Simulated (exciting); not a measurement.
# LiBr: the Br K edge from the Bethe–Salpeter equation, part 2 of 2

Aim: the Br K absorption edge of LiBr with the electron–hole interaction treated explicitly, and what each term of the kernel does.

exciting sodium; X-ray absorption, core-level Bethe-Salpeter equation, exchange and statically screened direct term, Tamm-Dancoff, all-electron LAPW+lo PBEsol.

So far. Step 3 (A richer basis for the empty states): Against the first ground state the total energy moves by -5 meV an atom and the gap by -0.01 eV.

## 4. Screening, kernels and BSE for Br atom 1

The absorber has 6 Li at 2.75 Å (octahedral, site symmetry m-3m).

Contents of input.xml:

```
<input>
  <title>LiBr</title>
  <structure speciespath="." autormt="false" epslat="1.0e-5">
    <crystal>
      <basevect>0.0000000000 5.1979751637 5.1979751637</basevect>
      <basevect>5.1979751637 0.0000000000 5.1979751637</basevect>
      <basevect>5.1979751637 5.1979751637 0.0000000000</basevect>
    </crystal>
    <species speciesfile="Br.xml" rmt="2.300">
      <atom coord="0.5000000000 0.5000000000 0.5000000000"/>
    </species>
    <species speciesfile="Li.xml" rmt="2.300">
      <atom coord="0.0000000000 0.0000000000 0.0000000000"/>
    </species>
  </structure>
  <groundstate do="skip" xctype="GGA_PBE_SOL" ngridk="4 4 4" rgkmax="7" gmaxvr="14" nempty="8" swidth="0.001" maxscl="100" epsengy="1e-5"/>
  <xs xstype="BSE" ngridk="5 5 5" ngridq="5 5 5" vkloff="0.097 0.273 0.493" rgkmax="7" nempty="21" gqmax="3" lmaxapwwf="5" lmaxemat="2" broad="0.04630" tevout="true">
    <energywindow intv="488.339 489.956" points="439"/>
    <screening screentype="full" nempty="38"/>
    <BSE xas="true" xasspecies="1" xasatom="1" xasedge="K" bsetype="singlet" nstlxas="1 17"/>
    <qpointset>
      <qpoint>0 0 0</qpoint>
    </qpointset>
    <plan>
      <doonly task="xsgeneigvec"/>
      <doonly task="writepmatxs"/>
      <doonly task="scrgeneigvec"/>
      <doonly task="scrwritepmat"/>
      <doonly task="screen"/>
      <doonly task="scrcoulint"/>
      <doonly task="exccoulint"/>
    </plan>
  </xs>
</input>
```

Contents of input.xml for the last start (plan only):

```
  <plan>
    <doonly task="bse"/>
  </plan>
```

Started as:

```
> OMP_NUM_THREADS=1 mpirun -n 2 exciting
> OMP_NUM_THREADS=2 exciting
```

Numbers of over 12 decimals in the logs are rounded to 6 here.

The log of the run:

```text
| EXCITING SODIUM started for task xsgeneigvec ( 301)                          =
One-shot GS runs for BSE calculations
One-shot GS runs for k+qmt/2 grids
Info(xsgeneigvec): Generating eigenvectors for Q-point      1
Info(xsgeneigvec): Generation of eigenvectors finished
| EXCITING SODIUM started for task writepmatxs ( 320)                          =
Info(writepmatxs): Momentum matrix elements finished
| EXCITING SODIUM started for task scrgeneigvec ( 401)                         =
One-shot GS runs for BSE calculations
One-shot GS runs for k+qmt/2 grids
Info(xsgeneigvec): Generating eigenvectors for Q-point      1
Using screening GS parameters.
Info(xsgeneigvec): Generation of eigenvectors finished
| EXCITING SODIUM started for task scrwritepmat ( 420)                         =
Info(writepmatxs): Momentum matrix elements finished
Info(scrwritepmat): Momentum matrix elements for screening finished
| EXCITING SODIUM started for task screen ( 430)                               =
Info(screenlauncher): Calculating screening for unshifted q-grid.
Info(screenlauncher): Number of q points:      10
Info(screenlauncher): lowest (partially)  unoccupied state:     11
Info(screenlauncher): highest (partially) occupied state  :     10
Info(screenlauncher): number of occupied states considered:   10
Info(screenlauncher): number of unoccupied states considered:   39
Info(screenlauncher): Starting loop over q-points
Info(screenlauncher): Screening for unshifted q-grid finished
Info(screenlauncher): Screening finished
| EXCITING SODIUM started for task scrcoulint ( 440)                           =
Info(scrcoulintlauncher): Setting up screened Coulomb interaction matrix W.
Info(scrcoulintlauncher): Using momentum transfer vectors from list :   1 to  1
Info(scrcoulintlauncher): Calculating screened Coulomb interaction matrix W
Info(scrcoulintlauncher): Momentum transfer list index: iqmt=  1
Info(scrcoulintlauncher): Momentum transfer: vqmtl=   0.000   0.000   0.000
Info(scrcoulintlauncher): Calculating RR block of W
Info(scrcoulint): Inspecting occupations...
Info(setranges_modxs): Number of non-reduced k-points:      125
Info(setranges_modxs): Number of states considered:       32
Info(setranges_modxs): Number of (partially) occupied states:       18
Info(setranges_modxs): Highest (partially) occupied states:       10
Info(setranges_modxs): Number of (partially) unoccupied states:       22
Info(setranges_modxs): Lowest (partially) unoccupied states:       11
Info(scrcoulint): Selecting transitions...
Info(select_transitions): Inspecting transitions in the  band interval:
  lowest occupied state:   1
  highest occupied state:   2
  lowest unoccupied state:  11
  highest unoccupied state:  27
  Opening gap with a scissor of:      0.000/H      0.000/eV
Info(select_transitions): Number of participating transitions:    4250
Info(scrcoulint): Size of file SCCLI will be about     0.135653 GB
Info(scrcoulint): Using q-grid
Info(scrcoulint): Number of reduced q-points:     10
Info(scrcoulint): Number of non-reduced q-points:    125
Info(scrcoulint): Calculating W(G1,G2,qr) fourier coefficients
Info(scrcoulint): Calculating W matrix elements
Info(scrcoulintlauncher): Screened coulomb interaction finished for iqmt=   1
| EXCITING SODIUM started for task exccoulint ( 441)                           =
Info(exccoulintlauncher): Setting up exchange interaction matrix V.
Info(exccoulintlauncher): Using momentum transfer vectors from list :   1 to  1
Info(exccoulintlauncher):Calculating exchange interaction matrix V
Info(exccoulintlauncher): Momentum transfer list index: iqmt=  1
Info(exccoulintlauncher): Momentum transfer: vqmtl=   0.000   0.000   0.000
Info(exccoulintlauncher): Calculating RR block of V
Info(exccoulint): Inspecting occupations...
Info(setranges_modxs): Number of non-reduced k-points:      125
Info(setranges_modxs): Number of states considered:       32
Info(setranges_modxs): Number of (partially) occupied states:       18
Info(setranges_modxs): Highest (partially) occupied states:       10
Info(setranges_modxs): Number of (partially) unoccupied states:       22
Info(setranges_modxs): Lowest (partially) unoccupied states:       11
Info(exccoulint): Selecting transitions...
Info(select_transitions): Inspecting transitions in the  band interval:
  lowest occupied state:   1
  highest occupied state:   2
  lowest unoccupied state:  11
  highest unoccupied state:  27
  Opening gap with a scissor of:      0.000/H      0.000/eV
Info(select_transitions): Number of participating transitions:    4250
Info(exccoulint): Size of file EXCLI will be about     0.135653 GB
Info(exccoulint): Generating plane wave matrix elements for momentum transfer iqmt=   1
  Timing (in seconds)	   :     655.152
Info(exccoulint): Generating V matrix elements
Info(exccoulint): Zeroing Coulomb potential at G+qmt index:  1
Info(exccoulintlauncher): Exchange interaction finished for iqmt=   1
| EXCITING SODIUM started for task bse ( 445)                                  =
Info(bselauncher): Init time:    0.468069
Info(bselauncher): Setting up and diagonalizing BSE Hamiltonian.
Info(bselauncher): Using momentum transfer vectors from list :   1 to  1
Info(bselauncher): Distributing qmt-points over   1 processes.
Info(bselauncher): BSE type: singlet
Info(bselauncher): Momentum transfer list index: iqmt=  1
Info(bselauncher): Momentum transfer: vqmtl=   0.000   0.000   0.000
Info(bse): Inspecting occupations...
Info(setranges_modxs): Number of non-reduced k-points:      125
Info(setranges_modxs): Number of states considered:       32
Info(setranges_modxs): Number of (partially) occupied states:       18
Info(setranges_modxs): Highest (partially) occupied states:       10
Info(setranges_modxs): Number of (partially) unoccupied states:       22
Info(setranges_modxs): Lowest (partially) unoccupied states:       11
Info(select_transitions): Inspecting transitions in the  band interval:
  lowest occupied state:   1
  highest occupied state:   2
  lowest unoccupied state:  11
  highest unoccupied state:  27
  Opening gap with a scissor of:      0.000/H      0.000/eV
Info(select_transitions): Number of participating transitions:    4250
Info(bse): Selecting transitions...
Info(bse):bsegap (eV): 13300.673101
Info(bse): Assembling BSE matrix
  RR/RA blocks of global BSE-Hamiltonian:
  Size of the Hamiltonian:    4250
  Number of k-points:     125
  Distributing matrix to   1 processes
  Local matrix shape   4250 x  4250
Info(bse): max local RAM needed for BSE matrices ~     0.269152 GB
Info(setup_bse_block): Setting up RR part of hamiltonian
Info(setup_bse_block): Singlet spin state
Info(bse): Diagonalizing RR Hamiltonian (TDA)
Info(bse): Invoking Lapack routine ZHEEVR
      4250 eigen solutions found in the interval:
         i1=       1 i2=    4250
Info(bse): Writing excition energies and oscillator strengths to text file.
Info(makespectrum_dist): Making spectrum using formula for coupling with time reversed AR basis.
Info(makespectrum_dist): Using formalism for vanishing momentum transfer.
Info(writederived): Writing quantities derived from the macroscopic dielectric function.
Info(bselauncher): Spectrum finished for iqmt=  1
Info(bselauncher): All done for BSE type singlet
```

It took 21 min on 2 MPI ranks of Arm Neoverse V2, shared host.

Wall time by task: xsgeneigvec 3.3 s, writepmatxs 11 s, scrgeneigvec 2.8 s, scrwritepmat 1.6 s, screen 85 s, scrcoulint 7.1 min, exccoulint 11 min, bse 59 s.

The Br K spectrum of Br atom 1 (energy from the Kohn–Sham onset, core level to the lowest empty state found on the meshes used, 13300.37 eV; the ground-state mesh sets it, and the shifted mesh has its lowest transition 0.30 eV above it; Im ε scaled to the maximum of the singlet run; cut below the end of the band set):

```tsv
E (eV)	Im ε
-8.0	0.03
-7.0	0.04
-6.0	0.04
-5.0	0.06
-4.0	0.08
-3.0	0.11
-2.0	0.18
-1.0	0.33
0.0	0.63
1.0	0.92
2.0	1.00
3.0	0.85
4.0	0.63
5.0	0.45
6.0	0.34
7.0	0.26
8.0	0.21
9.0	0.20
10.0	0.22
11.0	0.27
12.0	0.31
13.0	0.34
14.0	0.34
15.0	0.33
16.0	0.30
17.0	0.25
```

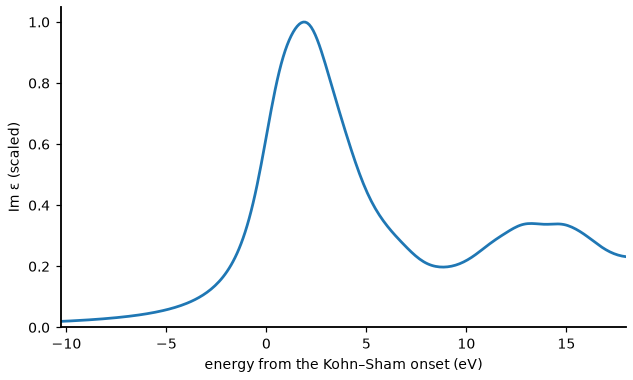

The Br K edge of Br atom 1.

Maxima (height): 1.8 eV (1.00) and 13.3 eV (0.34).

The Hamiltonian has 4250 rows. The lowest groups of eigenvalues and the brightest ones, on the scale above (the program counts from the shifted mesh's onset, 0.30 eV higher). Core spinors bring spin-forbidden partners, so dark means forbidden by spin or by symmetry, and the shifted mesh splits states that symmetry would keep together:

```tsv
energy (eV)	states within 10 meV	relative strength
-1.123	2	0.0013
-0.206	2	0.13
0.031	2	0.31
0.071	2	0.096
0.135	2	0.080
0.172	2	0.026
0.203	4	0.51
0.290	2	0.84
0.421	2	0.67
0.804	4	1.00
1.959	4	0.57
2.095	4	0.77
2.319	2	0.67
```

## 5. Independent particles

input.xml: that of step 4 with these lines changed.

```diff
@@ -19,3 +19,3 @@
     <screening screentype="full" nempty="38"/>
-    <BSE xas="true" xasspecies="1" xasatom="1" xasedge="K" bsetype="singlet" nstlxas="1 17"/>
+    <BSE xas="true" xasspecies="1" xasatom="1" xasedge="K" bsetype="IP" nstlxas="1 17"/>
     <qpointset>
@@ -24,9 +24,3 @@
     <plan>
-      <doonly task="xsgeneigvec"/>
-      <doonly task="writepmatxs"/>
-      <doonly task="scrgeneigvec"/>
-      <doonly task="scrwritepmat"/>
-      <doonly task="screen"/>
-      <doonly task="scrcoulint"/>
-      <doonly task="exccoulint"/>
+      <doonly task="bse"/>
     </plan>
```

Started as:

```
> OMP_NUM_THREADS=2 exciting
```

The log of the run:

```text
| EXCITING SODIUM started for task bse ( 445)                                  =
Info(bselauncher): Init time:    0.465608
Info(bselauncher): Setting up and diagonalizing BSE Hamiltonian.
Info(bselauncher): Using momentum transfer vectors from list :   1 to  1
Info(bselauncher): Distributing qmt-points over   1 processes.
Info(bselauncher): BSE type: IP
Info(bselauncher): Momentum transfer list index: iqmt=  1
Info(bselauncher): Momentum transfer: vqmtl=   0.000   0.000   0.000
Info(bse): Inspecting occupations...
Info(setranges_modxs): Number of non-reduced k-points:      125
[...]
highest unoccupied state:  27
  Opening gap with a scissor of:      0.000/H      0.000/eV
Info(select_transitions): Number of participating transitions:    4250
Info(bse): Selecting transitions...
Info(bse):bsegap (eV): 13300.673101
Info(bse): IP requested, nothing much to do
Info(bse): Writing excition energies and oscillator strengths to text file.
Info(makespectrum_dist): Making spectrum using formula for coupling with time reversed AR basis.
Info(makespectrum_dist): Using formalism for vanishing momentum transfer.
Info(writederived): Writing quantities derived from the macroscopic dielectric function.
Info(bselauncher): Spectrum finished for iqmt=  1
Info(bselauncher): All done for BSE type IP
```

The job ended after 1.5 s (2 threads).

Maxima (height): 5.4 eV (0.78) and 16.4 eV (0.42). The spectrum differs from the singlet run by 65 % r.m.s. Moving the earlier curve by +3.3 eV leaves 22 %. The highest maximum lies at 5.4 eV (0.78), against 1.8 eV (1.00).

## 6. Exchange alone

input.xml: that of step 5 with these lines changed.

```diff
@@ -19,3 +19,3 @@
     <screening screentype="full" nempty="38"/>
-    <BSE xas="true" xasspecies="1" xasatom="1" xasedge="K" bsetype="IP" nstlxas="1 17"/>
+    <BSE xas="true" xasspecies="1" xasatom="1" xasedge="K" bsetype="RPA" nstlxas="1 17"/>
     <qpointset>
```

Started as:

```
> OMP_NUM_THREADS=2 exciting
```

The log of the run:

```text
| EXCITING SODIUM started for task bse ( 445)                                  =
Info(bselauncher): Init time:    0.466306
Info(bselauncher): Setting up and diagonalizing BSE Hamiltonian.
Info(bselauncher): Using momentum transfer vectors from list :   1 to  1
Info(bselauncher): Distributing qmt-points over   1 processes.
Info(bselauncher): BSE type: RPA
Info(bselauncher): Momentum transfer list index: iqmt=  1
Info(bselauncher): Momentum transfer: vqmtl=   0.000   0.000   0.000
Info(bse): Inspecting occupations...
Info(setranges_modxs): Number of non-reduced k-points:      125
[...]
Info(setup_bse_block): Setting up RR part of hamiltonian
Info(setup_bse_block): Using RPA approximation
Info(bse): Diagonalizing RR Hamiltonian (TDA)
Info(bse): Invoking Lapack routine ZHEEVR
      4250 eigen solutions found in the interval:
         i1=       1 i2=    4250
Info(bse): Writing excition energies and oscillator strengths to text file.
Info(makespectrum_dist): Making spectrum using formula for coupling with time reversed AR basis.
Info(makespectrum_dist): Using formalism for vanishing momentum transfer.
Info(writederived): Writing quantities derived from the macroscopic dielectric function.
Info(bselauncher): Spectrum finished for iqmt=  1
Info(bselauncher): All done for BSE type RPA
```

Wall time 60 s (2 threads).

Maxima (height): 5.4 eV (0.78) and 16.4 eV (0.42). The spectrum is that of the independent-particle run within 1 %.

## 7. A changed run

In this try the input is made faulty on purpose, to show what that does.

input.xml: that of step 6 with these lines changed.

```diff
@@ -18,4 +18,4 @@
     <energywindow intv="488.339 489.956" points="439"/>
-    <screening screentype="full" nempty="38"/>
-    <BSE xas="true" xasspecies="1" xasatom="1" xasedge="K" bsetype="RPA" nstlxas="1 17"/>
+    <screening screentype="full" nempty="8"/>
+    <BSE xas="true" xasspecies="1" xasatom="1" xasedge="K" bsetype="singlet" nstlxas="1 17"/>
     <qpointset>
@@ -24,3 +24,6 @@
     <plan>
-      <doonly task="bse"/>
+      <doonly task="scrgeneigvec"/>
+      <doonly task="scrwritepmat"/>
+      <doonly task="screen"/>
+      <doonly task="scrcoulint"/>
     </plan>
```

Contents of input.xml for the last start (plan only):

```
  <plan>
    <doonly task="bse"/>
  </plan>
```

Started as:

```
> OMP_NUM_THREADS=1 mpirun -n 2 exciting
> OMP_NUM_THREADS=2 exciting
```

The log of the run:

```text
| EXCITING SODIUM started for task scrgeneigvec ( 401)                         =
One-shot GS runs for BSE calculations
One-shot GS runs for k+qmt/2 grids
Info(xsgeneigvec): Generating eigenvectors for Q-point      1
Using screening GS parameters.
Info(xsgeneigvec): Generation of eigenvectors finished
| EXCITING SODIUM started for task scrwritepmat ( 420)                         =
Info(writepmatxs): Momentum matrix elements finished
Info(scrwritepmat): Momentum matrix elements for screening finished
| EXCITING SODIUM started for task screen ( 430)                               =
[...]
Info(setup_bse_block): Setting up RR part of hamiltonian
Info(setup_bse_block): Singlet spin state
Info(bse): Diagonalizing RR Hamiltonian (TDA)
Info(bse): Invoking Lapack routine ZHEEVR
      4250 eigen solutions found in the interval:
         i1=       1 i2=    4250
Info(bse): Writing excition energies and oscillator strengths to text file.
Info(makespectrum_dist): Making spectrum using formula for coupling with time reversed AR basis.
Info(makespectrum_dist): Using formalism for vanishing momentum transfer.
Info(writederived): Writing quantities derived from the macroscopic dielectric function.
Info(bselauncher): Spectrum finished for iqmt=  1
Info(bselauncher): All done for BSE type singlet
```

Run time: 8.8 min. Hardware: 2 MPI ranks.

Wall time by task: scrgeneigvec 3.1 s, scrwritepmat 1.4 s, screen 35 s, scrcoulint 7.1 min, bse 60 s.

The input has a fault: far too few empty states in the screening. The spectrum differs from the singlet run by 6 % r.m.s. The highest maximum lies at 1.6 eV (1.02), against 1.8 eV (1.00). Too few states underscreen, so the attraction is too strong.

```tsv
E (eV)	first run	this run
-8.0	0.03	0.03
-7.0	0.04	0.04
-6.0	0.04	0.05
-5.0	0.06	0.06
-4.0	0.08	0.08
-3.0	0.11	0.12
-2.0	0.18	0.20
-1.0	0.33	0.37
0.0	0.63	0.71
1.0	0.92	0.98
2.0	1.00	1.01
3.0	0.85	0.82
4.0	0.63	0.60
5.0	0.45	0.42
6.0	0.34	0.32
7.0	0.26	0.25
8.0	0.21	0.20
9.0	0.20	0.19
10.0	0.22	0.22
11.0	0.27	0.26
12.0	0.31	0.31
13.0	0.34	0.33
14.0	0.34	0.33
15.0	0.33	0.33
16.0	0.30	0.29
17.0	0.25	0.25
```

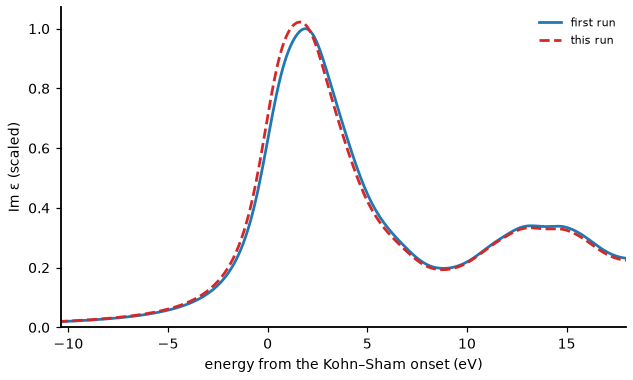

This run beside the first singlet run.

## 8. The levels of theory side by side

```tsv
level	curve passes 0.15 (eV)	highest maximum (eV)	its height
IP	0.5	5.4	0.78
RPA	0.5	5.4	0.78
singlet	-2.4	1.8	1.00
```

```tsv
E (eV)	IP	RPA	singlet
-8.0	0.02	0.02	0.03
-7.0	0.02	0.02	0.04
-6.0	0.02	0.02	0.04
-5.0	0.03	0.03	0.06
-4.0	0.03	0.03	0.08
-3.0	0.04	0.04	0.11
-2.0	0.05	0.05	0.18
-1.0	0.08	0.08	0.33
0.0	0.12	0.12	0.63
1.0	0.20	0.20	0.92
2.0	0.31	0.31	1.00
3.0	0.44	0.44	0.85
4.0	0.62	0.62	0.63
5.0	0.76	0.76	0.45
6.0	0.73	0.73	0.34
7.0	0.58	0.58	0.26
8.0	0.44	0.44	0.21
9.0	0.32	0.32	0.20
10.0	0.26	0.26	0.22
11.0	0.25	0.25	0.27
12.0	0.27	0.27	0.31
13.0	0.31	0.31	0.34
14.0	0.35	0.35	0.34
15.0	0.38	0.38	0.33
16.0	0.41	0.41	0.30
17.0	0.41	0.41	0.25
```

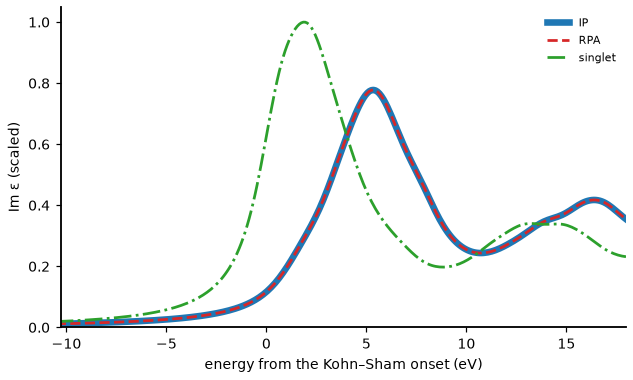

The spectrum at each level.

## 9. Outcome

* absorber and edge: Br K, atom 1
* surroundings: 6 Li at 2.75 Å (octahedral, site symmetry m-3m)
* first bright state: -0.21 eV from the Kohn–Sham onset, on this mesh
* highest maximum: 1.8 eV
* cost of the BSE run: 21 min on 2 MPI ranks of Arm Neoverse V2, shared host; the last task ran on as many threads

In words: Is a core exciton bound? Undecided on this mesh: the first bright state (over 5 % of the brightest) lies at -0.21 eV from the Kohn–Sham onset and at -0.51 eV from the lowest bare transition of its own mesh; weaker or dark states reach down to -1.12 eV. Exchange alone changes the independent-particle spectrum by 0.0 % r.m.s. A mesh of 125 points doesn't converge binding energies. Exchange and the short-range direct term aren't converged in the kernel cutoff. The zero comes from the unshifted 4×4×4 ground-state mesh; it is exact only where the band minimum lies on that mesh. The Kohn–Sham onset, 13300 eV, is no photon energy: the scale needs a rigid shift. No quasiparticle correction widens the gap or stretches the bands. Vibrations and energy-dependent lifetimes are left out. The structure is a published determination, not relaxed.

[Banner, clock and machine lines of the logs are left out without a mark of their own.]

[Logs are printed without paths, hosts, clocks, repeated set-up lines and the standing remarks that a program may print on its own settings, such as how far it seeks lower states.]

[Hosts, paths, dates, database ids (printed as entryN), source tags and the programs' standing remarks are cut or masked in the printed files.]
